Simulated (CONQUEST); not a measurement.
# Ta: density-of-states run

Ta (slab, 7 atoms in the cell), computed with Kohn-Sham DFT of a periodic cell, PBE, PseudoDojo NC PBE, no spin polarisation (CONQUEST 1.3).

The structure derives from an entry of the Crystallography Open Database.

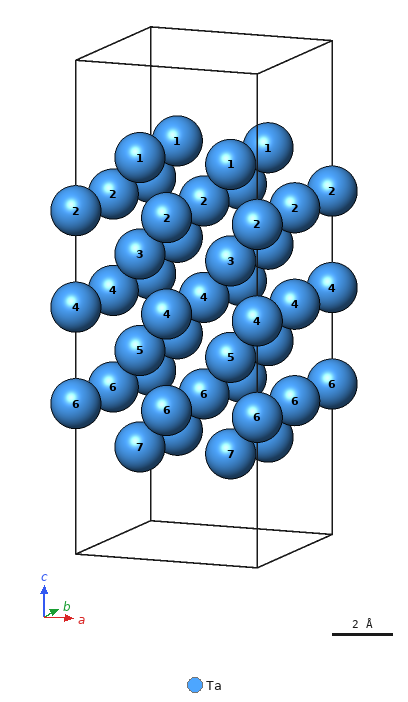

The structure as given in the input (spheres-only view of the 2 × 2 repeat of the cell, with the vacuum cut short, seen slightly off an axis; atoms are numbered from 1 in the order of the input). An atom can appear more than once, as a periodic image.

## Summary

- outcome: converged
- electrons treated: 91
- free energy: −12394.2411 eV
- gap on the k-point mesh: none (metallic)
- hardware: 1 thread of Intel Xeon (Granite Rapids), 32 GiB of memory available, shared host
- wall time: 2.2 min
- peak memory: 0.78 GiB

## Notes

Settings chosen away from the usual ones: minE.SCTolerance set to 1e-5. Points of doubt noted for this run: small atomic basis. Spin–orbit coupling is left out, which matters for Ta.

## Input file
```
IO.Title Ta
IO.Coordinates coords.dat
IO.FractionalAtomicCoords T
IO.Iprint 2
IO.Iprint_init 1
General.NumberOfSpecies 1
General.PseudopotentialType hamann
AtomMove.TypeOfRun static
AtomMove.FullStress T
Grid.GridCutoff 100
DM.SolutionMethod diagon
Diag.MPMesh T
Diag.GammaCentred T
Diag.MPMeshX 8
Diag.MPMeshY 8
Diag.MPMeshZ 1
Diag.kT 0.00183747
minE.SCTolerance 1e-5
SC.MaxIters 100
IO.AtomChargeOutput T
SC.KerkerPreCondition T
SC.KerkerFactor 0.3
SC.LinearMixingFactor 0.3
IO.writeDOS T
IO.write_proj_DOS T
%block ChemicalSpeciesLabel
1 180.950 Ta
%endblock
```

Launch command:
```bash
Conquest, then PostProcessCQ with the Process lines added to Conquest_input
```

## The program's output
```
Simulation cell dimensions:     6.2409 a0 x     6.2409 a0 x    47.0687 a0

      Atomic coordinates (a0)
         Atom         X         Y         Z  Species
            1    3.1205    3.1205   32.8957        1
            2    0.0000    0.0000   29.7753        1
            3    3.1205    3.1205   26.6548        1
            4    0.0000    0.0000   23.5343        1
            5    3.1205    3.1205   20.4139        1
            6    0.0000    0.0000   17.2934        1
            7    3.1205    3.1205   14.1729        1

         Monkhorst-Pack mesh:   8 x   8 x   1 gamma-centred
        This calculation includes non-local pseudopotentials,
         with a maximum core radius of      7.79231071

    Job title: Ta
    Job to be run: static calculation

    Ground state search:
      Support functions represented with PAO basis
      1:1 PAO to SF mapping
      Non-spin-polarised electrons
      Solving for the K matrix using diagonalisation
      Using Fermi-Dirac smearing

    Integration grid size:     32 x   32 x  216

    Integration grid spacing:  0.195 a0 x 0.195 a0 x 0.218 a0

    Number of species:  1
    --------------------------------------------------------
    |   #  mass (au)  Charge (e)  SF Rad (a0)  NSF  Label  |
    --------------------------------------------------------
    |   1    180.950      13.000        8.063   13  Ta     |
    --------------------------------------------------------
          SCF tolerance:                 0.00001000
          SCF iterations:               100

    The functional used will be GGA PBE96

           radial cut-off to be used is taken to be max PAO cut-off radius for this species:    7.792311

           greatest ang. mom. for making density from PAOs:  2
    Minimum blocs/proc is     3456. Maximum blocs/proc is     3456
    set_atom_dens: In set_atomic_density, electrons :      91.000000000000
 matrix_size & matrix_size_padH =           91          91

    Screened ion int: energy:    -314.071275215300 Ha

    new_SC_potl: Starting.  Tolerance:  0.10000E-04

    PulayMixSC: Starting Pulay mixing, A_up =  0.300 A_dn =  0.300
    PulayMixSC: Spin non-polarised calculation.
    PulayMixSC: with Kerker preconditioning, q0 =  0.300
          Harris-Foulkes Energy            :      -455.646989347977581 Ha
          GroundState Energy (E-(1/2)TS)   :      -455.647737508374121 Ha
          Free Energy (E-TS)               :      -455.648485668770661 Ha
          DFT Total Energy                 :      -452.605433182602440 Ha
          Total number of electrons        :        91.000000000001734
    PulayMixSC: Pulay iteration     1 residual:              0.22015E-02
          Harris-Foulkes Energy            :      -455.599196729926291 Ha
          GroundState Energy (E-(1/2)TS)   :      -455.599850382763293 Ha
          Free Energy (E-TS)               :      -455.600504035600352 Ha
          DFT Total Energy                 :      -453.398720791961068 Ha
          Total number of electrons        :        91.000037240051356
    PulayMixSC: Pulay iteration     2 residual:              0.17834E-02
          Harris-Foulkes Energy            :      -455.517691401964839 Ha
          GroundState Energy (E-(1/2)TS)   :      -455.518796874152258 Ha
          Free Energy (E-TS)               :      -455.519902346339677 Ha
          DFT Total Energy                 :      -455.401054005941205 Ha
          Total number of electrons        :        91.000148938469081
    PulayMixSC: Pulay iteration     3 residual:              0.90647E-03
          Harris-Foulkes Energy            :      -455.534142674321004 Ha
          GroundState Energy (E-(1/2)TS)   :      -455.534897039619352 Ha
          Free Energy (E-TS)               :      -455.535651404917701 Ha
          DFT Total Energy                 :      -454.449280848137164 Ha
          Total number of electrons        :        91.000088025019252
    PulayMixSC: Pulay iteration     4 residual:              0.10999E-02
          Harris-Foulkes Energy            :      -455.494005630366473 Ha
          GroundState Energy (E-(1/2)TS)   :      -455.495067634750058 Ha
          Free Energy (E-TS)               :      -455.496129639133699 Ha
          DFT Total Energy                 :      -455.330542557119372 Ha
          Total number of electrons        :        91.000132550352149
    PulayMixSC: Pulay iteration     5 residual:              0.34940E-03
          Harris-Foulkes Energy            :      -455.488373227213572 Ha
          GroundState Energy (E-(1/2)TS)   :      -455.489543222671898 Ha
          Free Energy (E-TS)               :      -455.490713218130281 Ha
          DFT Total Energy                 :      -455.420670992503915 Ha
          Total number of electrons        :        91.000132383106248
    PulayMixSC: Pulay iteration     6 residual:              0.22364E-03
          Harris-Foulkes Energy            :      -455.486167583428028 Ha
          GroundState Energy (E-(1/2)TS)   :      -455.487316788269709 Ha
          Free Energy (E-TS)               :      -455.488465993111447 Ha
          DFT Total Energy                 :      -455.379784135092336 Ha
          Total number of electrons        :        91.000120951866734
    PulayMixSC: Pulay iteration     7 residual:              0.23848E-03
          Harris-Foulkes Energy            :      -455.482870701576985 Ha
          GroundState Energy (E-(1/2)TS)   :      -455.484202408129363 Ha
          Free Energy (E-TS)               :      -455.485534114681741 Ha
          DFT Total Energy                 :      -455.467043157700573 Ha
          Total number of electrons        :        91.000139196988869
    PulayMixSC: Pulay iteration     8 residual:              0.18526E-03
          Harris-Foulkes Energy            :      -455.481836365450704 Ha
          GroundState Energy (E-(1/2)TS)   :      -455.483156482751042 Ha
          Free Energy (E-TS)               :      -455.484476600051323 Ha
          DFT Total Energy                 :      -455.455653865745205 Ha
          Total number of electrons        :        91.000136766471314
    PulayMixSC: Pulay iteration     9 residual:              0.12491E-03
          Harris-Foulkes Energy            :      -455.481109584909404 Ha
          GroundState Energy (E-(1/2)TS)   :      -455.482459804964037 Ha
          Free Energy (E-TS)               :      -455.483810025018670 Ha
          DFT Total Energy                 :      -455.463732244613652 Ha
          Total number of electrons        :        91.000139194852437
    PulayMixSC: Pulay iteration    10 residual:              0.11333E-03
          Harris-Foulkes Energy            :      -455.480535120318109 Ha
          GroundState Energy (E-(1/2)TS)   :      -455.481895869992172 Ha
          Free Energy (E-TS)               :      -455.483256619666236 Ha
          DFT Total Energy                 :      -455.464094815626368 Ha
          Total number of electrons        :        91.000137042096171
[... 25 further cycles ...]
    PulayMixSC: Pulay iteration    36 residual:              0.18416E-04
          Harris-Foulkes Energy            :      -455.477388553384117 Ha
          GroundState Energy (E-(1/2)TS)   :      -455.478790755383045 Ha
          Free Energy (E-TS)               :      -455.480192957381973 Ha
          DFT Total Energy                 :      -455.476709037382022 Ha
          Total number of electrons        :        91.000136850784997
    PulayMixSC: Pulay iteration    37 residual:              0.16926E-04
          Harris-Foulkes Energy            :      -455.477263139174511 Ha
          GroundState Energy (E-(1/2)TS)   :      -455.478667080670391 Ha
          Free Energy (E-TS)               :      -455.480071022166271 Ha
          DFT Total Energy                 :      -455.476916490848623 Ha
          Total number of electrons        :        91.000142256657185
    PulayMixSC: Pulay iteration    38 residual:              0.15341E-04
          Harris-Foulkes Energy            :      -455.477213831238544 Ha
          GroundState Energy (E-(1/2)TS)   :      -455.478618251538308 Ha
          Free Energy (E-TS)               :      -455.480022671838071 Ha
          DFT Total Energy                 :      -455.477003541275792 Ha
          Total number of electrons        :        91.000141457189272
    PulayMixSC: Pulay iteration    39 residual:              0.14375E-04
          Harris-Foulkes Energy            :      -455.477180458560383 Ha
          GroundState Energy (E-(1/2)TS)   :      -455.478585034550747 Ha
          Free Energy (E-TS)               :      -455.479989610541111 Ha
          DFT Total Energy                 :      -455.477041633884880 Ha
          Total number of electrons        :        91.000138334516649
    PulayMixSC: Pulay iteration    40 residual:              0.13341E-04
          Harris-Foulkes Energy            :      -455.477144192941751 Ha
          GroundState Energy (E-(1/2)TS)   :      -455.478548862620983 Ha
          Free Energy (E-TS)               :      -455.479953532300215 Ha
          DFT Total Energy                 :      -455.477046922031150 Ha
          Total number of electrons        :        91.000136828430215
    PulayMixSC: Pulay iteration    41 residual:              0.12495E-04
          Harris-Foulkes Energy            :      -455.477146581943771 Ha
          GroundState Energy (E-(1/2)TS)   :      -455.478551211980061 Ha
          Free Energy (E-TS)               :      -455.479955842016409 Ha
          DFT Total Energy                 :      -455.477052448401651 Ha
          Total number of electrons        :        91.000138095761145
    PulayMixSC: Pulay iteration    42 residual:              0.12251E-04
          Harris-Foulkes Energy            :      -455.477171857385088 Ha
          GroundState Energy (E-(1/2)TS)   :      -455.478576113602742 Ha
          Free Energy (E-TS)               :      -455.479980369820339 Ha
          DFT Total Energy                 :      -455.477044081365193 Ha
          Total number of electrons        :        91.000140317812125
    PulayMixSC: Pulay iteration    43 residual:              0.11687E-04
          Harris-Foulkes Energy            :      -455.477187523351517 Ha
          GroundState Energy (E-(1/2)TS)   :      -455.478591455372907 Ha
          Free Energy (E-TS)               :      -455.479995387394354 Ha
          DFT Total Energy                 :      -455.477025929590468 Ha
          Total number of electrons        :        91.000138953077951
    PulayMixSC: Pulay iteration    44 residual:              0.11318E-04
          Harris-Foulkes Energy            :      -455.477152044575291 Ha
          GroundState Energy (E-(1/2)TS)   :      -455.478556262357984 Ha
          Free Energy (E-TS)               :      -455.479960480140733 Ha
          DFT Total Energy                 :      -455.477028174698660 Ha
          Total number of electrons        :        91.000146888170789
    PulayMixSC: Pulay iteration    45 residual:              0.94322E-05
    PulayMixSC: Reached SCF tolerance of  0.94322E-05 after     45 iterations
      | Number of electrons      =        91.000147
      |* band energy as 2Tr[K.H] =      -106.613124328769743 Ha
      |  screened ion-ion energy =      -314.071275215300034 Ha
      |  Ha correction           =        -2.479199529080380 Ha
      |  XC correction           =       -32.315498555474150 Ha
      | GS Energy as E-(1/2)TS   =      -455.478556262357984 Ha
      | Free Energy as E-TS      =      -455.479960480140733 Ha
      |* Harris-Foulkes energy   =      -455.477152044575291 Ha
      |* DFT total energy        =      -455.477028174698660 Ha
      |  estimated accuracy      =        -0.000123869876631 Ha
    get_E_and_F: Change in energy during last step of electronic optimisation:  0.35479E-04

    BIBLIOGRAPHY: Please consider citing the following references in the conquest.bib file

    CONQUEST:         Bowler2002pt, Miyazaki2004, Nakata2020
    Basis:            Bowler2019
    DM:               Bowler:2006xr
    Pseudopotentials: Hamann2013, Bowler2019
    XC functional:    Perdew1996
```

## File PostProcessCQ.log
```
CONQUEST charge density conversion and STM image simulation

D. R. Bowler (UCL) and A. Nakata (NIMS)

  Creating projected density of states (pDOS); also generating DOS

  Calculating density of states (DOS)
    Reading k-points from eigenvalues file, not setting from input file
    Fermi level:     -0.18200 Ha   (=    -4.953 eV)
  Reading bands between   -0.100E+13Ha and    0.100E+13Ha
  Bands     1 to    91 were written out by CONQUEST
  DOS lower limit set by user:     -0.98200 Ha
  DOS upper limit set by user:      0.31800 Ha
  Sigma set by user:     0.002000 Ha
  Dividing DOS into   301 bins of width     0.004387 Ha
 iDOS_low is    28.000000000000000
  DOS between      -0.990 Ha and Ef integrates to       35.046 electrons
  DOS between      -0.990 Ha and       0.326 Ha integrates to       96.850 electrons

  Calculating projected density of states (DOS)
    Resolving in l
    Producing pDOS for all atoms in cell
  Opening block file: hilbert_make_blk.dat
  Original run on        1 processors
  Results of integrating pDOS between      -0.990 and       0.326 Ha (electrons per atom).
       Atom       Total        l=0        l=1        l=2
          1       5.092      0.920      0.543      3.629
          2       4.967      0.682      0.549      3.736
          3       4.970      0.692      0.540      3.738
          4       4.987      0.694      0.555      3.738
          5       4.970      0.692      0.540      3.738
          6       4.967      0.682      0.549      3.736
          7       5.092      0.920      0.543      3.629
  Integrated pDOS:      35.046 electrons
```

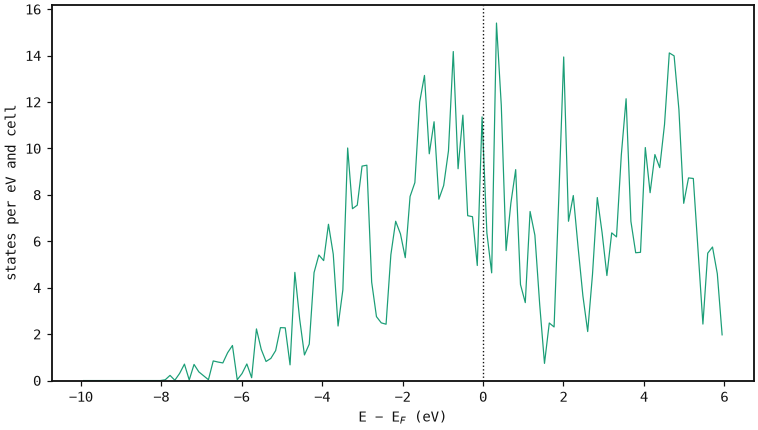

Density of states from the levels on the mesh of the run, whose fine structure reflects that mesh, with energies from the Fermi level of the run. At the top of the window the curve may fall because the computed bands end.

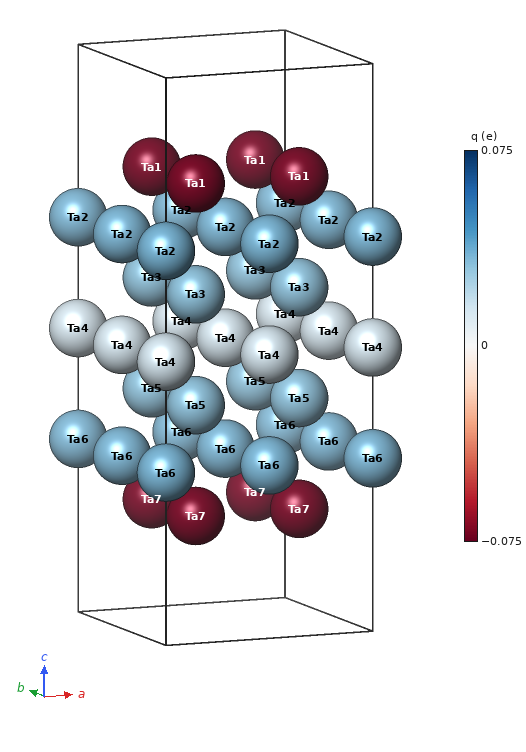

Mulliken charges, as the colour of each atom (spheres-only view of the 2 × 2 repeat of the cell, with the vacuum cut short, seen slightly off an axis; atoms are numbered from 1 in the order of the input). By element: Ta −0.07 to +0.03 e.
